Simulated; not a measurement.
# ZnH₂Cl₂F₂: geometry relaxation

- system: ZnH₂Cl₂F₂
- method: RKS PBE0-D4/def2-SVP

The input holds or restrains some coordinates. Forces given for the steps count only the free coordinates. Figures and captions count atoms from 1; the log counts them from 0 in places.

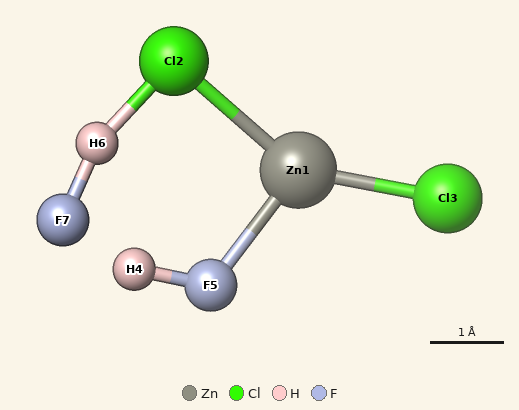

Fig. 1: The starting structure (ball-and-stick view, seen on its broad side; atoms are numbered from 1 in the order of the input). Sticks mark near contacts. Bond lengths as drawn: Cl–H 1.57 Å, Cl–Zn 2.11 to 2.34 Å, F–H 1.10 to 1.16 Å and F–Zn 2.03 Å.

Input:
```yaml
crystal:
  periodic: [false, false, false]
  atoms:
    - {symbol: Zn, position_ang: [-0.006500, -1.124100, -0.842500]}
    - {symbol: Cl, position_ang: [1.711000, -0.452500, 0.599900]}
    - {symbol: Cl, position_ang: [-1.018700, -2.722400, -1.768400]}
    - {symbol: H, position_ang: [-0.687400, 1.221900, 0.332800]}
    - {symbol: F, position_ang: [-1.154600, 0.473800, -0.325900]}
    - {symbol: H, position_ang: [0.984400, 0.885300, 0.975400]}
    - {symbol: F, position_ang: [0.171800, 1.718000, 1.028700]}
basis:
  gaussian: {orbitals: def2-SVP}
hamiltonian: {xc: pbe0, dispersion: d4}
relax: {f_tol: 0.04, max_steps: 150, escape_saddle: false, constraints: [{distance: [0, 4]}, {distance: [3, 6]}, {distance: [1, 5]}, {distance: [0, 1]}, {distance: [3, 4]}, {distance: [5, 6]}]}
```

Launch command:
```bash
dft run in.yaml --threads 8 --pin off --events-out ev --progress --plain --max-ram 19148MiB
```

Log:
```
Functional definition: PBE0
  name "PBE0"
  cite "Adamo & Barone, J. Chem. Phys. 110, 6158 (1999) doi:10.1063/1.478522"
  cite "Perdew, Burke & Ernzerhof, Phys. Rev. Lett. 77, 3865 (1996) doi:10.1103/PhysRevLett.77.3865"
  parent pbe
  parameter a = 0.25
  parameter kappa = 0.804
  parameter beta = 0.06672455060314922
  exchange = (1 - a)*pbe_x(kappa = kappa, mu = beta*pi^2/3) + a*exact_x
  correlation = pbe_c(beta = beta)
1059 factors; integrals over basis functions are off by at most 2.8e-4 eV
mean field evaluation 1: about -78892.2103 eV, gradient 4.6e1 eV
mean field evaluation 2: about -78889.6468 eV, gradient 6.3e1 eV
mean field evaluation 4: about -78895.5753 eV, gradient 1.1e0 eV
mean field evaluation 8: about -78895.6527 eV, gradient 6.6e-2 eV
mean field evaluation 16: about -78895.6528 eV, gradient 4.5e-5 eV
mean field -78895.65275213 eV, -2899.3617612466 hartree, gradient 4.5e-5 eV, S^2 0.000000; 0 other end points of the search recorded, 0 dependent functions left out
the calculation of the forces begins
reference -78895.65278529 eV, -2899.3617624651 hartree; 42, 42 occupied and 63, 63 virtual orbitals, 1059 factors
relax step   1: F+E_penalty+E_count = -78895.77735092 eV  Δ(F+E_penalty+E_count) = +0.000e0 eV  max|allowed force component| = 5.177e-1 eV/Å  Δτ_max = 0.0000 Å  (26 SCF iters, accepted)
  distance Zn 0 - F 4 held at 2.034280 Å   reaction = +6.6989e-1 eV/Å
  distance H 3 - F 6 held at 1.211865 Å   reaction = +8.8154e-3 eV/Å
  distance Cl 1 - H 5 held at 1.568010 Å   reaction = -4.3199e-1 eV/Å
  distance Zn 0 - Cl 1 held at 2.341233 Å   reaction = +5.4328e-1 eV/Å
  distance H 3 - F 4 held at 1.100825 Å   reaction = +5.9109e-1 eV/Å
  distance H 5 - F 6 held at 1.164710 Å   reaction = +1.1369e0 eV/Å
these checks for a lower state are left out or cut short: starts, cluster_reference, orbital_swaps, neighbouring_geometries, increment
1059 factors; integrals over basis functions are off by at most 3.9e-4 eV
mean field -78895.73794042 eV, -2899.3648918585 hartree, gradient 1.9e-5 eV, S^2 0.000000; 0 other end points of the search recorded, 0 dependent functions left out
the calculation of the forces begins
reference -78895.73797348 eV, -2899.3648930735 hartree; 42, 42 occupied and 63, 63 virtual orbitals, 1059 factors
relax step   2: F+E_penalty+E_count = -78895.86230939 eV  Δ(F+E_penalty+E_count) = -8.496e-2 eV  max|allowed force component| = 2.252e-1 eV/Å  Δτ_max = 0.0965 Å  (29 SCF iters, accepted)
  distance Zn 0 - F 4 held at 2.034280 Å   reaction = +6.5556e-1 eV/Å
  distance H 3 - F 6 held at 1.211865 Å   reaction = +1.7308e-1 eV/Å
  distance Cl 1 - H 5 held at 1.568010 Å   reaction = -2.8774e-1 eV/Å
  distance Zn 0 - Cl 1 held at 2.341233 Å   reaction = +5.0578e-1 eV/Å
  distance H 3 - F 4 held at 1.100825 Å   reaction = +6.0919e-1 eV/Å
  distance H 5 - F 6 held at 1.164710 Å   reaction = +1.2366e0 eV/Å
these checks for a lower state are left out or cut short: starts, cluster_reference, orbital_swaps, neighbouring_geometries, increment
1059 factors; integrals over basis functions are off by at most 4.7e-4 eV
mean field -78895.76963937 eV, -2899.3660567733 hartree, gradient 2.1e-5 eV, S^2 0.000000; 0 other end points of the search recorded, 0 dependent functions left out
the calculation of the forces begins
reference -78895.76967245 eV, -2899.3660579893 hartree; 42, 42 occupied and 63, 63 virtual orbitals, 1059 factors
relax step   3: F+E_penalty+E_count = -78895.89380640 eV  Δ(F+E_penalty+E_count) = -3.150e-2 eV  max|allowed force component| = 2.056e-1 eV/Å  Δτ_max = 0.1263 Å  (29 SCF iters, accepted)
  distance Zn 0 - F 4 held at 2.034280 Å   reaction = +6.4746e-1 eV/Å
  distance H 3 - F 6 held at 1.211865 Å   reaction = +2.5282e-1 eV/Å
  distance Cl 1 - H 5 held at 1.568010 Å   reaction = -2.1109e-1 eV/Å
  distance Zn 0 - Cl 1 held at 2.341233 Å   reaction = +4.3542e-1 eV/Å
  distance H 3 - F 4 held at 1.100825 Å   reaction = +5.6939e-1 eV/Å
  distance H 5 - F 6 held at 1.164710 Å   reaction = +1.2821e0 eV/Å
these checks for a lower state are left out or cut short: starts, cluster_reference, orbital_swaps, neighbouring_geometries, increment
1059 factors; integrals over basis functions are off by at most 4.7e-4 eV
mean field evaluation 32: about -78895.6950 eV, gradient 4.0e-3 eV
mean field -78895.77251446 eV, -2899.3661624311 hartree, gradient 1.9e-5 eV, S^2 0.000000; 0 other end points of the search recorded, 0 dependent functions left out
the calculation of the forces begins
reference -78895.77254763 eV, -2899.3661636500 hartree; 42, 42 occupied and 63, 63 virtual orbitals, 1059 factors
relax step   4: F+E_penalty+E_count = -78895.89705740 eV  Δ(F+E_penalty+E_count) = -3.251e-3 eV  max|allowed force component| = 3.730e-2 eV/Å  Δτ_max = 0.0282 Å  (30 SCF iters, accepted)
```

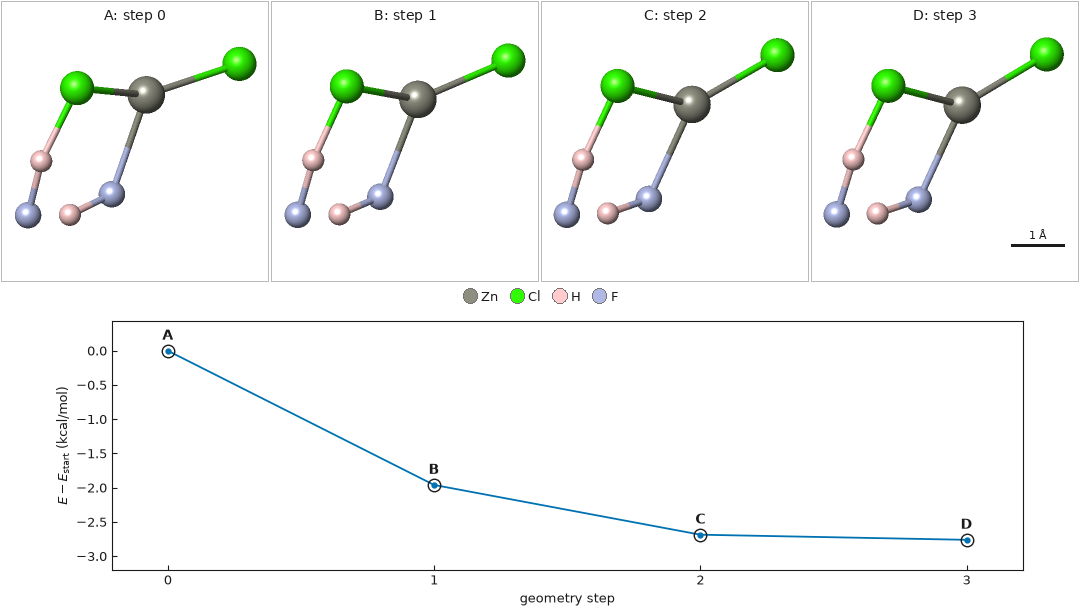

Fig. 2: Frames of the restrained relaxation (ball-and-stick view, seen at a tilt) above the curves, on which the letters mark them (the first geometry is step 0 here and step 1 in the log).

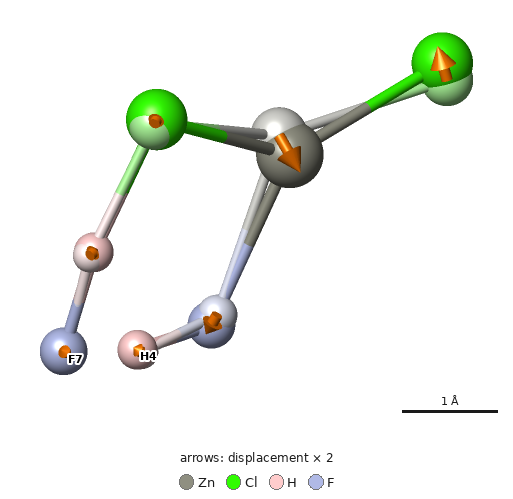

Fig. 3: Start (faint) and end (solid) with the displacements as orange arrows, magnified 2 times (ball-and-stick view, seen at a tilt). The two geometries are laid on each other by the best rigid fit. The atom that moves furthest after the best rigid fit is Zn1 (0.23 Å). By element the largest moves are Zn 0.23 Å, Cl 0.19 Å, F 0.13 Å, H 0.07 Å. Among the contacts that change: Zn1–Cl3 2.106 → 2.111 Å. Among the angles that change: Cl3–Zn1–F5 115.9° → 126.7°, Cl2–Zn1–Cl3 147.2° → 138.4°, Zn1–F5–H4 116.5° → 109.7°. After 3 geometry steps the energy has fallen by 2.76 kcal/mol. Largest force component: 0.52 eV/Å at the start, 0.037 eV/Å at the end. (Atoms are counted from 1 in the order of the input.)

```
  distance Zn 0 - F 4 held at 2.034280 Å   reaction = +7.1886e-1 eV/Å
  distance H 3 - F 6 held at 1.211865 Å   reaction = +2.6718e-1 eV/Å
  distance Cl 1 - H 5 held at 1.568010 Å   reaction = -1.9287e-1 eV/Å
  distance Zn 0 - Cl 1 held at 2.341233 Å   reaction = +5.2606e-1 eV/Å
  distance H 3 - F 4 held at 1.100825 Å   reaction = +5.6934e-1 eV/Å
  distance H 5 - F 6 held at 1.164710 Å   reaction = +1.2729e0 eV/Å
1059 factors; integrals over basis functions are off by at most 4.7e-4 eV
mean field -78895.77251446 eV, -2899.3661624311 hartree, gradient 1.9e-5 eV, S^2 0.000000; 1 other end points of the search recorded, 0 dependent functions left out
the calculation of the forces begins
reference -78895.77254763 eV, -2899.3661636500 hartree; 42, 42 occupied and 63, 63 virtual orbitals, 1059 factors
Total energy: -78895.89709057 eV, -2899.3707405186 hartree
Atom 0 at    -0.183666    -1.124489    -0.696637 Å, force     0.037435     0.729492     0.393590 eV/Å
Atom 1 at     1.702887    -0.485367     0.533734 Å, force    -0.364263    -0.306787    -0.330862 eV/Å
Atom 2 at    -0.845645    -2.782379    -1.823377 Å, force     0.011991     0.024937     0.010799 eV/Å
Atom 3 at    -0.634803     1.239711     0.337042 Å, force    -0.106129    -0.255278    -0.190115 eV/Å
Atom 4 at    -1.219979     0.586946    -0.328752 Å, force     0.664766    -0.277902     0.209099 eV/Å
Atom 5 at     0.965739     0.841859     0.925829 Å, force    -0.873322     1.156702     0.208358 eV/Å
Atom 6 at     0.215466     1.723721     1.052161 Å, force     0.629524    -1.071164    -0.300869 eV/Å
Dipole moment:     0.147205     0.202117     0.158833 e Å
```

Trajectory as extended XYZ (Å, eV, eV/Å), 4 frames, from step=1 to step=4:
```
7
Properties=species:S:1:pos:R:3:forces:R:3 step=1 energy=-78895.77735
Zn   -0.0065   -1.1241   -0.8425   -0.2148   0.7973   0.9054
Cl    1.7110   -0.4525    0.5999   -0.0422  -0.4586  -0.4807
Cl   -1.0187   -2.7224   -1.7684    0.1464  -0.0927  -0.1436
H    -0.6874    1.2219    0.3328    0.2731  -0.8054  -0.3211
F    -1.1546    0.4738   -0.3259    0.3386   0.1292   0.0335
H     0.9844    0.8853    0.9754   -1.3463   1.0256  -0.0832
F     0.1718    1.7180    1.0287    0.8452  -0.5954   0.0897
7
Properties=species:S:1:pos:R:3:forces:R:3 step=2 energy=-78895.86231
Zn   -0.0678   -1.1106   -0.7692   -0.1802   0.6080   0.5752
Cl    1.7343   -0.4653    0.5788   -0.3046  -0.3586  -0.4525
Cl   -0.9555   -2.7421   -1.7862    0.1636   0.0665  -0.0042
H    -0.6693    1.2228    0.3370    0.0587  -0.4802  -0.3098
F    -1.1914    0.5302   -0.3408    0.5713  -0.0667   0.1857
H     0.9615    0.8497    0.9427   -1.0184   1.1665   0.1346
F     0.1881    1.7153    1.0377    0.7097  -0.9355  -0.1290
7
Properties=species:S:1:pos:R:3:forces:R:3 step=3 energy=-78895.89381
Zn   -0.1665   -1.1303   -0.6929   -0.0605   0.5595   0.2628
Cl    1.7122   -0.4737    0.5402   -0.3620  -0.3374  -0.3445
Cl   -0.8724   -2.7821   -1.8323    0.1146   0.2056   0.1471
H    -0.6348    1.2349    0.3344   -0.1155  -0.2645  -0.2016
F    -1.2118    0.5775   -0.3339    0.6673  -0.2561   0.2258
H     0.9651    0.8484    0.9306   -0.8981   1.1665   0.2044
F     0.2082    1.7251    1.0539    0.6542  -1.0735  -0.2940
7
Properties=species:S:1:pos:R:3:forces:R:3 step=4 energy=-78895.89706
Zn   -0.1837   -1.1245   -0.6966    0.0374   0.7295   0.3936
Cl    1.7029   -0.4854    0.5337   -0.3643  -0.3068  -0.3309
Cl   -0.8456   -2.7824   -1.8234    0.0120   0.0249   0.0108
H    -0.6348    1.2397    0.3370   -0.1061  -0.2553  -0.1901
F    -1.2200    0.5869   -0.3288    0.6648  -0.2779   0.2091
H     0.9657    0.8419    0.9258   -0.8733   1.1567   0.2084
F     0.2155    1.7237    1.0522    0.6295  -1.0712  -0.3009
```

Key numbers:

```tsv
quantity	value
outcome	converged under the restraints of the input
total energy	−78895.8971 eV
mean-field energy	−78895.7725 eV
dispersion energy	−0.1245 eV
SCF solution under orbital rotations	stable
largest force (length of the vector) at the end, held atoms and coordinates included	1.464 eV/Å
dipole moment	1.42 D
hardware	8 threads of Arm Neoverse V1, 23 GiB of memory available, shared host
wall time	4.8 s (CPU time 31 s)
peak memory	0.27 GiB
```
